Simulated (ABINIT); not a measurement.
# Electron bands of BN

BN, hexagonal, space group P6₃mc (No. 186), with a = 2.536 Å and c = 4.199 Å. These bands were calculated in ABINIT with the PBEsol functional (a plane-wave cutoff of 980 eV). Dots are the computed points. Zero is the top of the valence band.

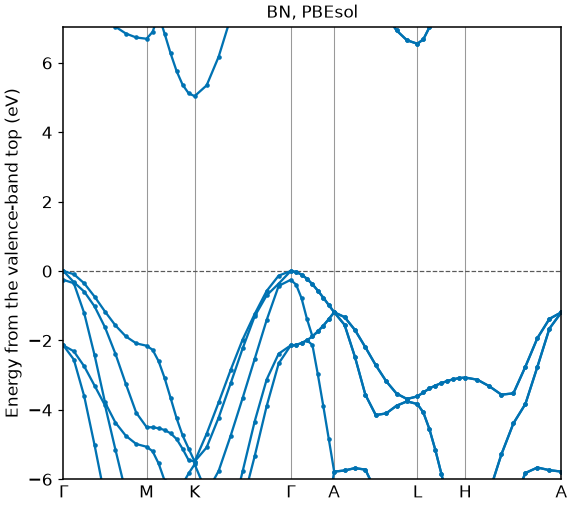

**Where on the path does the valence band peak?** At Γ.

**Where is the bottom of the conduction band?** At K.

**Is the gap on this path direct, and how large is it?** Indirect, 5.04 eV; the smallest vertical gap is 8.32 eV.

PBEsol as a rule gives too small a gap, so the measured one is probably larger.

Wall times in the study that this comes from, which may hold more runs than are used here (ABINIT, PBEsol, BN, 4 atoms, cutoff 36 Ha), all on 1 thread of Arm Neoverse V2, shared host:

| run | k-mesh | wall time |
| --- | --- | --- |
| SCF | 9×9×6 | 20 s |
| bands | – | 20 s |

Each time is that of one step. Some steps read the files of earlier runs, which need not all be listed here.
